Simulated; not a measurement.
# N_O in HfO2 (P2_1/c), charge 0, part 2 of 2

Aim: the structure, spin and electronic states of N_O in HfO2 (P2_1/c) with charge 0. The model is a cell of 96 host atoms with 1 O taken out and 1 N put in.

Plane-wave PAW DFT, r2SCAN; relaxation and single points of a defect supercell.

So far: The structure; Relaxing the atoms, r2SCAN.

## (2) Relaxing the atoms, r2SCAN (continued)

Level of this step: plane-wave PAW DFT, r2SCAN; relaxation of all atoms of a defect supercell; PAW set soft_1.

The steps of the relaxation:

| step | energy less that of the first step (eV) | largest force component (eV/Å) |
| --- | --- | --- |
| 1 | 0.0000 | 1.7282 |
| 2 | -1.4193 | 0.9530 |
| 3 | -2.2230 | 0.3644 |
| 4 | -2.2621 | 0.1128 |
| 5 | -2.2660 | 0.1260 |
| 6 | -2.2671 | 0.0187 |
| 7 | -2.2671 | 0.0190 |

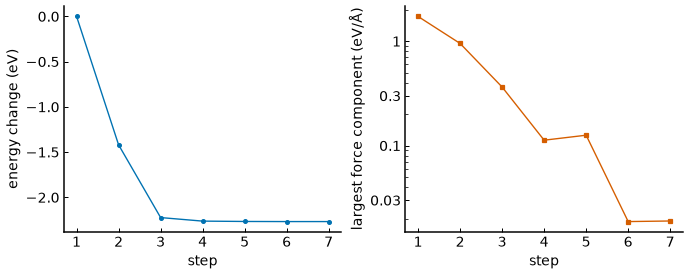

Energy and largest force along the relaxation.

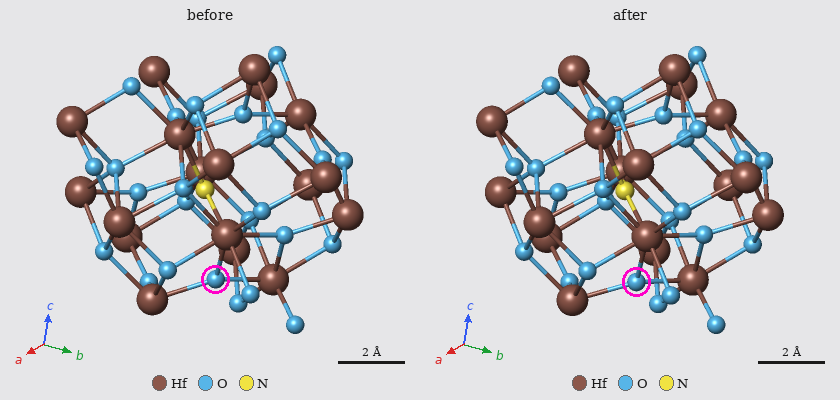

Before and after: the atoms that start within 5 Å of the centre. O81, which moves most, is ringed if it is among them.

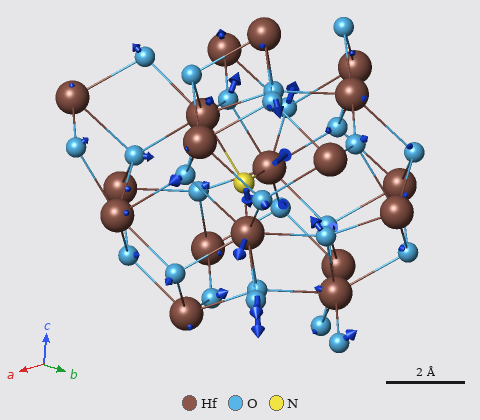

Displacements in the relaxation from the typed sites near the centre, exaggerated, the mean shift taken out; the longest in the cell stands for 0.09 Å.

The atoms that moved most (Å, from the sites as typed, ahead of the random displacement, the mean shift of all atoms taken out):

| atom | dx | dy | dz | length |
| --- | --- | --- | --- | --- |
| O81 | 0.045 | 0.053 | -0.053 | 0.087 |
| Hf2 | -0.059 | -0.031 | 0.000 | 0.067 |
| Hf73 | 0.047 | 0.035 | -0.016 | 0.061 |
| O5 | -0.039 | -0.027 | 0.022 | 0.053 |
| N84 | -0.013 | -0.007 | -0.039 | 0.041 |
| O22 | -0.028 | -0.011 | 0.028 | 0.041 |
| O96 | 0.018 | -0.021 | -0.030 | 0.040 |
| O80 | 0.021 | 0.025 | -0.014 | 0.036 |

The largest force component ends at 0.0190 eV/Å, within the tolerance of 0.02 eV/Å. The energy fell by 2.27 eV, counted from the randomly displaced start.

Neighbours of N84 at the end:

| atom | distance (Å) |
| --- | --- |
| Hf2 | 2.099 |
| Hf73 | 2.099 |
| Hf88 | 2.182 |
| O91 | 2.591 |
| O22 | 2.619 |
| O35 | 2.787 |
| O11 | 2.791 |
| O93 | 2.797 |
| O81 | 2.828 |

## (3) Single point on the relaxed structure

Defect states can disperse in a cell of this size, so the energy is taken again at a 2×2×2 shifted mesh, on the relaxed structure. This run also reports how far each state near the gap is spread, and the spin density at the nuclei.

The sampling is now a 2×2×2 shifted mesh.

Contents of q0_M1.point/input.yaml:

```yaml
crystal:
  checkpoint: "../q0_M1.relax.run"
  host: checkpoint
basis:
  ecutwfc: 500
  xc_grid: 2
hamiltonian:
  xc: r2scan
  pseudopotentials: { kind: paw, paw: { folder: soft_1 } }
kpoints:
  mp_grid: { grid: [2, 2, 2], shift: [0.5, 0.5, 0.5] }
magnetization:
  spin_polarized: true
  initial_magnetization: 1
  spin_locking: { lock_magnetization: hard }
scf:
  occupations: { method: fermi_dirac, width: 0.01 }
  max_iter: 80
output:
  forces: true
  eigenvalues: true
  charged_corrections:
    epsilon: [[5.04, 0.0, 0.14], [0.0, 5.07, 0.0], [0.14, 0.0, 4.75]]
    static_epsilon: [[20.65, 0.0, 1.35], [0.0, 18.84, 0.0], [1.35, 0.0, 15.26]]
    defect_position: [0.534971, 0.583262, 0.422132]
  eigenstates: { localisation: true }
  populations: true
  efg: {}
checkpoint:
  read: "../q0_M1.relax.run"
  write: "../q0_M1.point.run"
  compress: false
  write_wavefunctions: false
  write_every: 100000
```

Started as:

```console
$ dft run input.yaml --threads 6 --pin off --max-ram 37683MiB --backend cuda --events-out ev --progress --plain --runs-dir out
```

Numbers of over 12 decimals in the logs are rounded to 6 here.

The program printed:

```text
[...]
crystal.checkpoint: the structure is that of <dir>, a `relax` run, at its step 7: its result, under r2scan at a charge of 0 e; 96 atoms read, 0 with a starting moment; crystal.structure_sha256 for this input is
Hf: output.efg is read without spin–orbit coupling, which moves field gradients at and beside such atoms by some per cent and up to a factor of two; PAW files take it under magnetization.noncollinear and magnetization.spin_orbit
[...]
concurrent solve slots: 4 of 6 are kept, ahead of what memory takes: no pass of the eigensolver takes more rounds on 4
[...]
GPU FFT provider: cuFFT
GPU libraries: cuBLAS 13.8.2, cuFFT 12.4.0, cuSOLVER 12.3.4
Crystal: 96 atoms, lattice volume = 1107.655 Å³
Basis set: ecut = 500 eV, 28081 PW (Γ), exchange–correlation on 150×160×160 points (8 copies of the dense FFT grid, shifted against one another)
Bands: 730, of which v1, the nominal top of the filled ones, is band 608 counted from 1 (607 counted from 0)
Symmetry: 1 space group operations
[...]
k-points: 4 of 8 (time reversal used)
[...]
Stability of the state it starts from, as read at its close in the collinear treatment: not read, because the mixer in use, unlike msr1, does not test its closes by its own steps (another_mixer); its run was given moments
Starting moments: Σ|m| = 1 μB on 96 of 96 sites; this step starts from the density that it was given
[...]
GPU buffer pool allocated for 480000 grid points (all kernels)
[...]
SCF iter   5: F=-539882.391223 eV  HF=-539882.391223 eV  |F-HF|=1.05e-9  |Δ(HF+E_count)|=   5.26e-8  Δρ=1.49e-6 (↑1.49e-6 ↓1.41e-6)  dr2=5.62e-8  dr2_τ=5.95e-10  dr2_m=7.66e-10  M=1.000 μB ∫|m|=1.145 μB  ethr=8.23e-12  ⟨swp⟩=3.0  Hψ=21280  notcnv=0
SCF 1 converged in 5 iterations: F = -539882.391223 eV  dr2 = 5.62e-8
[...]
some or all of what a close reads of its open shells is tried by no SCF: some or all of their fillings by name were not asked, since the model of its bands would take too long in so large a cell. [...]
this state was not tested for a lower state beside it, because the mixer in use, unlike msr1, does not test its closes by its own steps (another_mixer; see scf.mixing.algorithm and scf.lower_state_search)
SCF converged after 5 iterations
Magnetization: 1.0000 μB (608.0000 up, 607.0000 down)
Absolute magnetization: 1.1487 μB (∫|ρ↑−ρ↓|, with the PAW one-centre terms)
[...]
Per-site moments (μB) at R_I (Å): [(-1.3201957295729465e-5, 0.838459), (-0.00300262, 0.841187), (0.000390458, 0.843378), [... 93 left out ...]
Free energy (F): -539882.391223 eV
[...]
Internal energy: -539882.391223 eV  (E = F + TS)
E sigma→0 (E₀):  -539882.391223 eV
Fermi energy:    13.812201 (↑ 15.035060, ↓ 13.812201) eV
[...]
--- Forces (eV/Å), atoms counted from 1 ---
  atom   1  Hf    -0.00122126     0.00221155    -0.00280312
  atom   2  Hf     0.00710701     0.02044285     0.00062672
  [... 8 atoms left out ...]
  atom  11  O      0.00316792    -0.00531862    -0.00248715
  [... 10 atoms left out ...]
  atom  22  O      0.00046222    -0.00847061     0.00810226
  [... 12 atoms left out ...]
  atom  35  O     -0.00196418    -0.00135546    -0.00224460
  [... 37 atoms left out ...]
  atom  73  Hf     0.00037307    -0.00238628    -0.00236329
  [... 7 atoms left out ...]
  atom  81  O     -0.00357237    -0.00922561     0.00802477
  [... 2 atoms left out ...]
  atom  84  N     -0.01465473     0.00215011    -0.00683221
  [... 3 atoms left out ...]
  atom  88  Hf     0.00019635     0.01288768    -0.01803504
  [... 2 atoms left out ...]
  atom  91  O     -0.00122866    -0.00535299     0.00919101
  [... 1 atom left out ...]
  atom  93  O      0.00109243    -0.00141719     0.00065235
  [... 3 atoms left out ...]
  max |Σ_I F_I| component: 5.89e-3 eV/Å
--- PAW observables at the nuclei: V_zz in 10²¹ V/m², potentials from the cell's mean, atoms counted from 1 ---
  [... 2 lines on atoms farther from the defect left out ...]
  atom   2  Hf V_zz =   -12.423793   η = 0.9621   by run symmetry: allowed
            electrostatic potential = -14185.304735 V   contact ρ = 8672083.451941 e/Å³   contact ρ_s (e/Å³): all electrons -0.978526, valence -0.937882
  [... 16 lines on atoms farther from the defect left out ...]
  atom  11  O  V_zz =    +1.078779   η = 0.4178   by run symmetry: allowed
[...]
atom  22  O  V_zz =    -1.049210   η = 0.5185   by run symmetry: allowed
[...]
atom  35  O  V_zz =    -1.013522   η = 0.8357   by run symmetry: allowed
[...]
atom  73  Hf V_zz =   +12.482060   η = 0.7532   by run symmetry: allowed
[...]
atom  81  O  V_zz =    +1.177720   η = 0.8954   by run symmetry: allowed
[...]
atom  84  N  V_zz =   +12.419294   η = 0.0528   by run symmetry: allowed
[...]
atom  88  Hf V_zz =   +15.439576   η = 0.6169   by run symmetry: allowed
[...]
atom  91  O  V_zz =    +1.084823   η = 0.9283   by run symmetry: allowed
[...]
atom  93  O  V_zz =    -1.619388   η = 0.7774   by run symmetry: allowed
[...]
--- Band table (eV; the first three rows and the last of 8) ---
[...]
[... further k-points left out ...]
--- Löwdin populations: 96 sites ---
  site symbol       q [e]    m [muB]
     0     Hf     24.4994    -0.0001
     1     Hf     24.5583    -0.0071
  [... 8 atoms left out ...]
    10      O      6.6709     0.0368
  [... 10 atoms left out ...]
    21      O      6.6787     0.0053
  [... 12 atoms left out ...]
    34      O      6.6752     0.0344
  [... 37 atoms left out ...]
    72     Hf     24.5507     0.0022
  [... 7 atoms left out ...]
    80      O      6.6767     0.0112
  [... 2 atoms left out ...]
    83      N      5.5769     0.8357
  [... 3 atoms left out ...]
    87     Hf     24.5343    -0.0116
  [... 2 atoms left out ...]
    90      O      6.7229     0.0088
  [... 1 atom left out ...]
    92      O      6.6705     0.0352
  [... 3 atoms left out ...]
  spilling = 0.002691 (of n_electrons = 1215.000000)
```

Elapsed: 40 s, on 1 × NVIDIA H100 80GB HBM3 with 6 threads of AMD EPYC 7R13 (Zen 3), shared host; peak memory 5.3 GiB.

In the SCF lines HF is the Harris–Foulkes energy and dr2 the Hartree energy of the density residual, in eV; the loop may stop once dr2 is under the threshold and the program's other checks hold. Hψ counts applications of the Hamiltonian.

Under r2SCAN at a 2×2×2 shifted mesh the largest force component on this structure is 0.02 eV/Å.

From eigenstates.tsv, first k-point; energies on the run's zero. The participation number counts the atoms that a state is spread over, of 96; bands count from 0.

| spin | band | energy (eV) | occupation | participation | largest share on | share |
| --- | --- | --- | --- | --- | --- | --- |
| down | 601 | 12.199 | 1.00 | 56.1 | O69 | 0.04 |
| down | 602 | 12.249 | 1.00 | 37.1 | O33 | 0.05 |
| down | 603 | 12.386 | 1.00 | 18.6 | O72 | 0.10 |
| down | 604 | 12.474 | 1.00 | 20.6 | O36 | 0.06 |
| down | 605 | 12.579 | 1.00 | 6.1 | N84 | 0.38 |
| down | 606 | 13.030 | 1.00 | 3.5 | N84 | 0.52 |
| down | 607 | 14.595 | 0.00 | 2.6 | N84 | 0.61 |
| down | 608 | 17.376 | 0.00 | 70.0 | Hf52 | 0.02 |
| down | 609 | 17.438 | 0.00 | 71.9 | Hf39 | 0.02 |
| down | 610 | 17.592 | 0.00 | 69.5 | Hf16 | 0.02 |
| down | 611 | 17.727 | 0.00 | 60.9 | Hf61 | 0.04 |
| up | 602 | 12.201 | 1.00 | 45.4 | N84 | 0.04 |
| up | 603 | 12.284 | 1.00 | 32.6 | N84 | 0.09 |
| up | 604 | 12.357 | 1.00 | 12.1 | N84 | 0.26 |
| up | 605 | 12.469 | 1.00 | 27.2 | O70 | 0.05 |
| up | 606 | 12.505 | 1.00 | 20.4 | N84 | 0.16 |
| up | 607 | 12.770 | 1.00 | 4.7 | N84 | 0.44 |
| up | 608 | 17.372 | 0.00 | 69.5 | Hf50 | 0.02 |
| up | 609 | 17.430 | 0.00 | 71.3 | Hf37 | 0.02 |
| up | 610 | 17.586 | 0.00 | 70.5 | Hf16 | 0.02 |
| up | 611 | 17.721 | 0.00 | 63.8 | Hf3 | 0.03 |
| up | 612 | 17.750 | 0.00 | 62.8 | Hf51 | 0.04 |

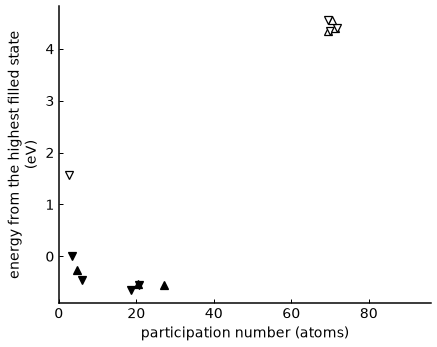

States next to the filling edge at the first k-point: energy against spread. Filled marks are occupied, open marks empty; triangles up and down are the spins.

Under r2SCAN at the first k-point of a 2×2×2 shifted mesh, the highest filled state is spin down, spread over 4 of 96 atoms, and the lowest empty one, 1.57 eV above it, is spin down, spread over 3 of 96 atoms.

Löwdin populations of the atoms near the centre, and their excess over far atoms of the same element, which can also hold differences between inequivalent host sites (the log counts sites from 0):

| atom | distance from the centre (Å) | electrons | excess |
| --- | --- | --- | --- |
| N84 | 0.04 | 5.577 | - |
| Hf73 | 2.10 | 24.551 | 0.056 |
| Hf2 | 2.12 | 24.558 | 0.063 |
| Hf88 | 2.15 | 24.534 | 0.039 |
| O91 | 2.57 | 6.723 | 0.024 |
| O22 | 2.60 | 6.679 | -0.020 |
| O93 | 2.76 | 6.671 | -0.028 |
| O35 | 2.79 | 6.675 | -0.024 |

The largest moments in the atoms' spheres: N84 0.63, O11 0.03, O93 0.03, O35 0.03, O53 0.02, O43 0.01 μB.

Isotropic hyperfine couplings from the contact spin densities (Fermi contact term with core polarisation, no dipolar part), the largest:

| atom | isotope | distance from the centre (Å) | contact spin density (e/Å³) | A (MHz) |
| --- | --- | --- | --- | --- |
| N84 | 14N | 0.04 | 0.615 | 29.4 |
| Hf2 | 177Hf | 2.12 | -0.979 | -26.3 |
| Hf73 | 177Hf | 2.10 | -0.877 | -23.6 |
| Hf88 | 177Hf | 2.15 | -0.730 | -19.6 |
| O93 | 17O | 2.76 | 0.138 | -12.4 |
| O11 | 17O | 2.81 | 0.111 | -10.0 |
| O35 | 17O | 2.79 | 0.101 | -9.1 |
| O53 | 17O | 2.92 | 0.0703 | -6.3 |
| O43 | 17O | 2.98 | 0.0514 | -4.6 |
| Hf87 | 177Hf | 4.24 | 0.0915 | 2.5 |

From the caveats of place-levels on the r2SCAN run of this state at a 2×2×2 shifted mesh, each cut to its opening words:

- charge 0 (1 μB): flagged: stability check not made

## (4) Results

| Property | Result |
| --- | --- |
| charge | 0 |
| total moment | 1.00 μB, locked in the input |
| energy gained in the first finished relaxation of this state as set up | 2.27 eV, from the randomly displaced start |
| largest displacement from the ideal sites | 0.09 Å |
| neighbours of N84 | Hf 2.10, Hf 2.10, Hf 2.18, O 2.59, O 2.62, O 2.79, O 2.79, O 2.80, O 2.83 Å |
| move of N84 off its site | 0.04 Å |
| highest filled state at the first k-point | spin down, spread over 4 of 96 atoms |
| lowest empty state at the first k-point | 1.57 eV above it, spin down, spread over 3 of 96 atoms |
| largest moment in an atom's sphere | 0.63 μB on N84 |
| largest contact hyperfine coupling | 29 MHz (14N, N84) |

**Reading.** At charge 0 the cell relaxes by 2.27 eV from its start (a figure that depends in part on that start) in its first finished relaxation; after the last one (r2SCAN) atoms stand up to 0.09 Å from the ideal sites; at the first k-point the highest filled state is spread over 4 of 96 atoms and the lowest empty one lies 1.57 eV above it. place-levels (r2SCAN) holds charge 0 at 1 μB, and puts (+1/0) at 0.70 eV and (0/−1) at 1.41 eV above the valence top, with a gap of 4.60 eV. The energy fell by 2.267 eV from the randomly displaced start; against the sites as typed, O81 ends farthest off, by 0.09 Å, once the mean shift is taken out. Limits: r2SCAN makes the gap too small and tends to spread out bound carriers; spin–orbit coupling, which can matter with heavy atoms, is left out.

[Logs are printed without paths, hosts, clocks, repeated set-up lines and the standing remarks that a program may print on its own settings, such as how far it seeks lower states.]

[Hosts, paths, dates, database ids (printed as entryN), source tags and the programs' standing remarks are cut or masked in the printed files.]

[A defect's name tells the site on which it was built; relaxed atoms can leave that site.]

[For some hosts the program warned that the k-mesh of the response run may be too coarse for force constants and the static dielectric constant; such warnings are not shown here.]
